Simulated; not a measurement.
# Single-point calculation, with input and output: ZnS

- system: ZnS (P6₃mc, 4 atoms in the cell)
- method: DFT, PBEsol, all-electron LAPW, scalar-relativistic; levels at fixed fractional wave vectors of a strained or displaced cell, no spin polarisation

The structure derives from an entry of the Crystallography Open Database. It belongs to a series of runs on one base structure; here: film at in-plane strain -0.01. Figures and captions count atoms from 1; the log counts them from 0 in places.

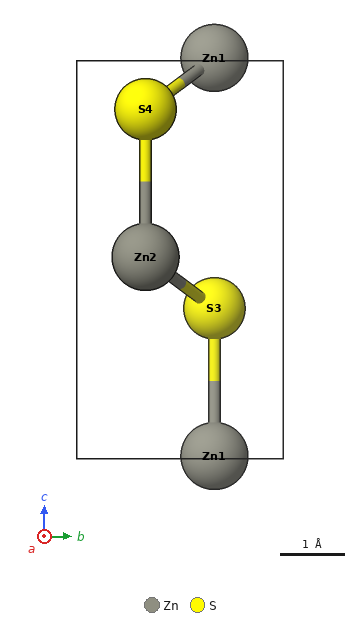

*The structure (ball-and-stick view of the cell of the calculation, along the a axis; atoms are numbered from 1 in the order of the input).*

Near neighbours in the crystal (not all of them lie inside the picture): Zn has 4 S at 2.31 to 2.32 Å; S has 4 Zn at 2.31 to 2.32 Å.

The input
```yaml
crystal:
  lattice:
    - [3.74376232294, 0.0, 0.0]
    - [-1.87188116147, 3.24219327739, 0.0]
    - [0.0, 0.0, 6.24650662667]
  atoms:
    - { symbol: Zn, position: [0.333333333333, 0.666666666667, 0.007029275868] }
    - { symbol: Zn, position: [0.666666666667, 0.333333333333, 0.507029275868] }
    - { symbol: S, position: [0.333333333333, 0.666666666667, 0.377970724132] }
    - { symbol: S, position: [0.666666666667, 0.333333333333, 0.877970724132] }
kpoints:
  mp_grid: { grid: [6, 6, 4] }
scf:
  occupations: { method: fixed }
  convergence: { dr2_threshold: 1.0e-10 }
hamiltonian:
  xc: pbesol
  pseudopotentials: { kind: all_electron, lapw: { basis_error: 0.0005 } }
output:
  forces: true
  stress: true
  eigenstates:
    kpoints:
      - [0.0, 0.0, 0.0]
      - [0.0, 0.0, -0.5]
      - [-0.5, 0.0, 0.0]
      - [-0.5, 0.5, 0.0]
      - [0.0, -0.5, 0.0]
      - [-0.5, 0.0, -0.5]
      - [-0.5, 0.5, -0.5]
      - [0.0, -0.5, -0.5]
  eigenvalues: true
```

Run as:
```bash
dft run input.yaml --threads 1 --pin off --max-ram 3072MiB --backend cpu --events-out ev --progress --plain --runs-dir out
```

Output
```
LAPW: plane waves up to 9.110 Å⁻¹, error target 5.0e-4 eV per atom; small_component_spin mean_spin; S in spheres of 1.029 Å, 14 of its electrons in bands, Dirac shells []; Zn in spheres of 1.278 Å, 20 of its electrons in bands, Dirac shells [] (how accurate: hamiltonian.pseudopotentials.lapw.basis_error, Limitations)
Engine: dft, x86_64-unknown-linux-gnu
Pseudopotentials: kind: all_electron
Pseudopotential: Zn, LAPW, valence charge 20, lapw/all_electron/scalar/gaussian/Zn, Koelling and Harmon's equation, gaussian nucleus
Pseudopotential: S, LAPW, valence charge 14, lapw/all_electron/scalar/gaussian/S, Koelling and Harmon's equation, gaussian nucleus
Functional definition: PBEsol
  exchange = pbesol_x
  correlation = pbesol_c
davidson cushion auto → on  (no smearing: the cushion is to keep the highest requested band from converging to the state above it; pin scf.eigensolver.cushion to override)
Crystal: 4 atoms, lattice volume = 75.820 Å³
Basis set: ecut = 316.189503151658 eV, 991 PW (Γ), exchange–correlation at level 2
Bands: 41, of which v1, the nominal top of the filled ones, is band 34 counted from 1 (33 counted from 0)
Symmetry: 12 space group operations
Space group: P63mc (ITA 186), of the structure as read, at distance tolerance 4.2e-5 Å
k-points: 21 of 144 (time reversal used)
Non-local potential: Zn, projectors of the file, none
Non-local potential: S, projectors of the file, none
Initial density: superposition of atomic densities (chi_scale 0.1, normalization cell, long waves kept (reshape's long-wave potential 0.00 eV rms))
Initial wavefunctions: plane waves of lowest kinetic energy (no species holds an atomic orbital)
Functional: x = pbesol(κ = 0.804, μ = 0.12345679012345678), c = pbesol(β = 0.046)
iter 1 solved again at ethr=2.70e-3 eV; its pass at ethr=1.00e-1 eV (dr2=1.84e0 eV) is discarded
SCF iter   1: F=—  HF=-119364.970664 eV  |F-HF|=—  |Δ(HF+E_count)|=         —  Δρ=3.97e-2  dr2=1.84e0  ethr=2.70e-3  ⟨swp⟩=2.0  Hψ=5834  notcnv=0
preconditioner: auto → Resta (q_TF=auto, 2.679 Å⁻¹)  ε∞=6.1  [insulator: Δε(μ)=2.399 eV  Ē_g=11.349 eV  n_scr=22 (ndim 8)  ℏωp=25.6 eV  f_vac=0.092  ε∞_Penn≈6.1]
SCF iter   2: F=—  HF=-119364.331180 eV  |F-HF|=—  |Δ(HF+E_count)|=   6.39e-1  Δρ=1.80e-2  dr2=3.34e-1  ethr=2.70e-3  ⟨swp⟩=2.9  Hψ=2543  notcnv=0
SCF iter   3: F=—  HF=-119364.195202 eV  |F-HF|=—  |Δ(HF+E_count)|=   1.36e-1  Δρ=1.31e-2  dr2=1.85e-1  ethr=4.90e-4  ⟨swp⟩=2.0  Hψ=2499  notcnv=0
SCF iter   4: F=—  HF=-119364.120135 eV  |F-HF|=—  |Δ(HF+E_count)|=   7.51e-2  Δρ=5.24e-3  dr2=2.53e-2  ethr=2.72e-4  ⟨swp⟩=2.7  Hψ=2527  notcnv=0
iter 5 solved again at ethr=1.37e-6 eV; its pass at ethr=3.72e-5 eV (dr2=9.33e-4 eV) is discarded
SCF iter   5: F=—  HF=-119364.121224 eV  |F-HF|=—  |Δ(HF+E_count)|=         —  Δρ=9.90e-4  dr2=9.29e-4  ethr=1.37e-6  ⟨swp⟩=2.1  Hψ=4459  notcnv=0
the basis was enlarged: its passes take 4.3 MiB over the memory plan, 1 of 1 planned eigensolver slots
SCF iter   6: F=—  HF=-119364.121993 eV  |F-HF|=—  |Δ(HF+E_count)|=   7.68e-4  Δρ=3.60e-4  dr2=1.43e-4  ethr=1.37e-6  ⟨swp⟩=3.0  Hψ=2692  notcnv=0
SCF iter   7: F=—  HF=-119364.122205 eV  |F-HF|=—  |Δ(HF+E_count)|=   2.12e-4  Δρ=8.42e-5  dr2=8.88e-6  ethr=2.10e-7  ⟨swp⟩=3.7  Hψ=2853  notcnv=0
SCF iter   8: F=—  HF=-119364.122220 eV  |F-HF|=—  |Δ(HF+E_count)|=   1.57e-5  Δρ=2.22e-5  dr2=5.55e-7  ethr=1.31e-8  ⟨swp⟩=3.9  Hψ=2933  notcnv=0
SCF iter   9: F=—  HF=-119364.122220 eV  |F-HF|=—  |Δ(HF+E_count)|=   1.88e-7  Δρ=4.31e-6  dr2=1.80e-8  ethr=8.15e-10  ⟨swp⟩=3.4  Hψ=2799  notcnv=0
SCF iter  10: F=—  HF=-119364.122220 eV  |F-HF|=—  |Δ(HF+E_count)|=   1.12e-9  Δρ=1.52e-6  dr2=2.41e-9  ethr=2.65e-11  ⟨swp⟩=3.0  Hψ=2730  notcnv=0
SCF iter  11: F=—  HF=-119364.122220 eV  |F-HF|=—  |Δ(HF+E_count)|=   1.34e-9  Δρ=5.08e-7  dr2=2.92e-10  ethr=5.76e-12 (applied; sched 3.54e-12)  ⟨swp⟩=3.0  Hψ=2733  notcnv=0
SCF iter  12: F=-119364.122220 eV  HF=-119364.122220 eV  |F-HF|=2.91e-11  |Δ(HF+E_count)|=  1.75e-10  Δρ=1.51e-7  dr2=2.46e-11  ethr=5.50e-12 (applied; sched 1.00e-12)  ⟨swp⟩=3.0  Hψ=2581  notcnv=0
SCF 1 converged in 12 iterations: F = -119364.122220 eV  dr2 = 2.46e-11
```

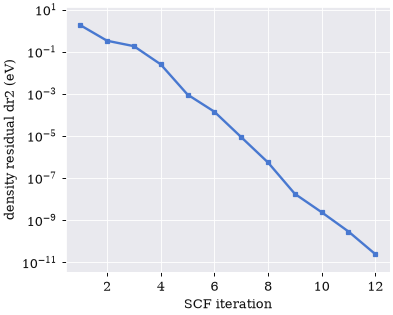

*Convergence of the self-consistent field: density residual dr2 against the SCF iteration.*

The residual falls at every step.

```
NSCF: frozen V_eff on 8 k-points
SCF converged after 12 iterations
Free energy (F): -119364.122220 eV
Harris-Foulkes:  -119364.122220 eV  (|F-HF|=2.91e-11)
Internal energy: -119364.122220 eV  (E = F + TS)
E sigma→0 (E₀):  -119364.122220 eV
Fermi energy:    7.858754 eV
--- Per-component energies (eV) ---
  E_band       = -3730.443842
  E_kinetic    = 121242.286543
  E_xc         = -5185.160698
  E_electrostatic = -235421.248066  (all electrons and nuclei)
  E_smearing   = -0.000000  (= −TS)
  E_closure    = 0.000000  (closes the sum)
  E_atoms      = -119348.991226  (free atoms, spherical and without spin; not in F)
  Σ components = -119364.122220   (vs F -119364.122220, Δ=0.00e0)
  Basis errors (estimates in eV, not in F): energy 2.2e-4 per atom: plane waves 2.0e-4 (1.2e-4 summed), levels above the bands 0.0e0, relativity 1.2e-8, radial functions 1.8e-5, core shells 2.7e-11; eigenvalues (radial functions only) 4.7e-7; not estimated: angular momenta, meshes, grids; target (lapw.basis_error) 5.0e-4; muffin-tin radii S 1.029 Å, Zn 1.278 Å
--- Forces (eV/Å), atoms counted from 1 ---
  atom   1  Zn    -0.00000000     0.00000000    -0.00030649
  atom   2  Zn     0.00000000     0.00000000    -0.00030649
  atom   3  S     -0.00000000    -0.00000000     0.00030707
  atom   4  S     -0.00000000    -0.00000000     0.00030707
  max |Σ_I F_I| component: 1.17e-6 eV/Å
--- Stress (GPa, compression-positive) ---
        1.675940       0.000000       0.000000
       -0.000000       1.675940       0.000000
        0.000000       0.000000       0.004877
  P = ⅓ Tr σ = 1.1189 GPa (11.189 kbar)
--- Band table (eV; the first three rows and the last of 21) ---
  k-point 0: bands = ["-196.5479", "-196.5479", "-141.6045", "-141.6045", "-141.5965", "-141.5965", "-141.5965", "-141.5965", "-116.8584", "-116.8583", "-71.1885", "-71.1885", "-71.1885", "-71.1885", "-71.1877", "-71.1875", "-5.6384", "-4.6465", "1.2640", "1.2972", "1.2972", "1.3867", "1.3867", "1.7765", "1.7765", "1.8582", "1.8582", "1.9604", "2.1693", "6.9318", "6.9318", "7.6760", "7.8588", "7.8588", "10.0215", "11.0278", "14.0746", "14.0746", "14.0914", "15.4628", "15.4628"]
  k-point 1: bands = ["-196.5479", "-196.5479", "-141.6045", "-141.6045", "-141.5965", "-141.5965", "-141.5965", "-141.5965", "-116.8584", "-116.8583", "-71.1885", "-71.1885", "-71.1885", "-71.1885", "-71.1877", "-71.1875", "-5.5142", "-4.8178", "1.2543", "1.3065", "1.3065", "1.3696", "1.3696", "1.4721", "1.7913", "1.7913", "1.8493", "1.8493", "3.1850", "6.5181", "7.0568", "7.0568", "7.7106", "7.7106", "10.9700", "11.1688", "13.8501", "14.1740", "14.1740", "15.1161", "15.1161"]
  k-point 2: bands = ["-196.5479", "-196.5479", "-141.6045", "-141.6045", "-141.5965", "-141.5965", "-141.5965", "-141.5965", "-116.8583", "-116.8583", "-71.1885", "-71.1885", "-71.1885", "-71.1885", "-71.1876", "-71.1876", "-5.1890", "-5.1890", "1.2753", "1.2753", "1.3342", "1.3342", "1.3342", "1.3342", "1.8232", "1.8232", "1.8232", "1.8232", "4.7515", "4.7515", "7.3722", "7.3722", "7.3722", "7.3722", "11.4524", "11.4524", "14.5126", "14.5126", "14.5383", "14.5383", "14.5383"]
  k-point 20: bands = ["-196.5479", "-196.5479", "-141.6045", "-141.6045", "-141.5965", "-141.5965", "-141.5965", "-141.5965", "-116.8583", "-116.8583", "-71.1887", "-71.1887", "-71.1886", "-71.1886", "-71.1876", "-71.1876", "-4.3333", "-4.3333", "1.4122", "1.4122", "1.4471", "1.4471", "1.7000", "1.7000", "1.7749", "1.7749", "2.1896", "2.1896", "2.8696", "2.8696", "4.5740", "4.5740", "6.3077", "6.3077", "12.1640", "12.1640", "13.8881", "13.8881", "15.3261", "15.3261", "17.4183"]
```

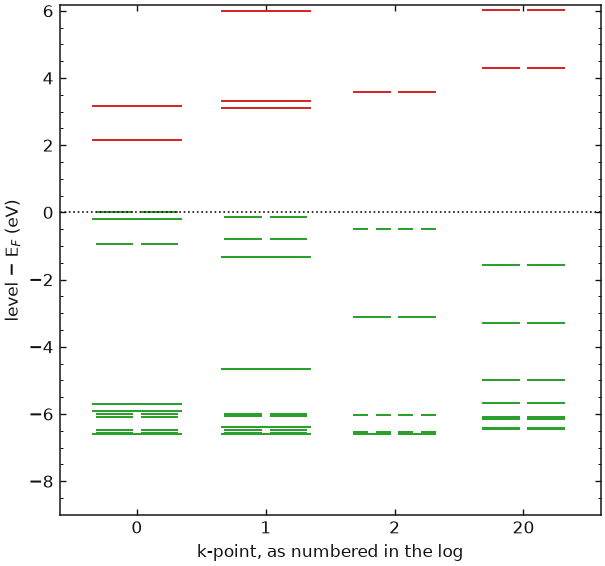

*Kohn–Sham levels near the Fermi level (dotted) at the few k-points that the log prints; levels within 0.02 eV of each other stand side by side.*

Among these points the highest filled and lowest empty levels are 2.16 eV apart, which is the gap on the mesh.

Results in brief

```csv
quantity,value
outcome,converged
space group (tolerance 0.01 Å),P6₃mc (186)
electrons in bands (core shells apart),68
free energy,−119364.1222 eV
Fermi energy,7.859 eV
gap on the k-point mesh,2.16 eV
pressure,1.12 GPa
largest force (length of the vector),under 0.001 eV/Å
hardware,"1 thread of Intel Xeon (Sapphire Rapids), 64 GiB of memory available, shared host"
wall time,40 s
peak memory,0.42 GiB
```
